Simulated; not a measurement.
# CaO (Lime, Fm-3m): ε∞ along the axis against strain, fitted and tested on a withheld row

System: CaO (Lime, Fm-3m), 1 O and 1 Ca in the cell. From the study “CaO (Lime, Fm-3m): modes against biaxial strain in the (111) plane”.

Method: DFT PBE, scalar-relativistic, plane waves, PAW; PAW set soft_1. Settings shared by all rows: cutoff 420 eV, 8×8×8 k-mesh. Only the zone centre was solved, so an instability at another wavevector cannot show here.

Stress is positive in compression; energies are extrapolated to zero smearing, and E0 is that at rest; the axis is the normal of the plane; the edges not held and the atoms are relaxed in each cell.

Results; the value marked ? is withheld:

```tsv
strain (%)	ε∞ along the axis
-4	3.9190
-3	3.8794
-2	3.8444
-1	3.8136
0	3.7870
1	3.7642
2	3.7453
3	?
4	3.7196
```

What ε∞ along the axis should the row at strain = 3 % hold? Fit a suitable law to the other rows.

**Law.** No simple law fixes how ε∞ follows the strain; it is smooth while the state stays the same, so a cubic is fitted. In symbols, ε∞ = c0 + c1 x + c2 x² + c3 x³, x in %.

**Fit.** Least squares on 8 rows gives c0 = 3.78685, c1 = -0.024689, c2 = 0.0020246 and c3 = -1.4474e-5.

```tsv
strain (%)	computed	fit	computed − fit
-4	3.9190	3.91893	0.00007
-3	3.8794	3.87953	-0.00013
-2	3.8444	3.84444	-0.00004
-1	3.8136	3.81358	0.00002
0	3.7870	3.78685	0.00015
1	3.7642	3.76417	0.00003
2	3.7453	3.74545	-0.00015
4	3.7196	3.71956	0.00004
```

At zero strain ε∞ changes by -0.652 % for each percent of strain.

**Prediction.** At strain = 3 % the law predicts 3.73061. The computed value is 3.7305, 0.00011 below the prediction (under 0.1 % of it). The row lies between fitted rows, so this is an interpolation. The miss is about equal to the rms residual of the fit, 0.00010.

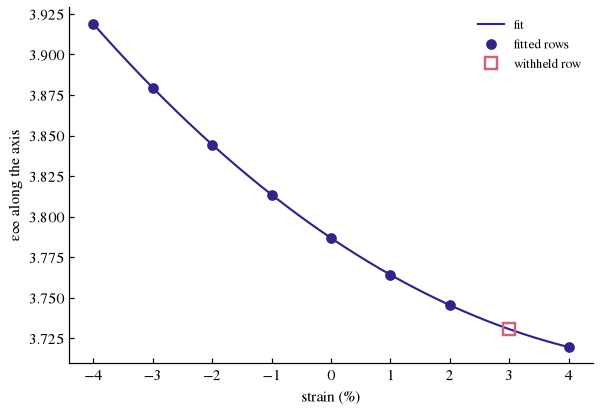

The rows, the fitted law and the withheld row.

Wall times in the study that this comes from, which may hold more runs than are used here (PBE, CaO, 2 atoms, k-mesh 8×8×8, cutoff 420 eV), all on 4 threads of Arm Neoverse V1, shared host:

| run | runs | wall time |
| --- | --- | --- |
| cell relaxation | 10 | 0.92 to 2.9 s each |
| DFPT phonons | 9 | 6.7 to 9.8 s each |

[Logs are printed without paths, hosts, clocks, repeated set-up lines and the standing remarks that a program may print on its own settings, such as how far it seeks lower states.]

[Hosts, paths, dates, database ids (printed as entryN), source tags and the programs' standing remarks are cut or masked in the printed files.]
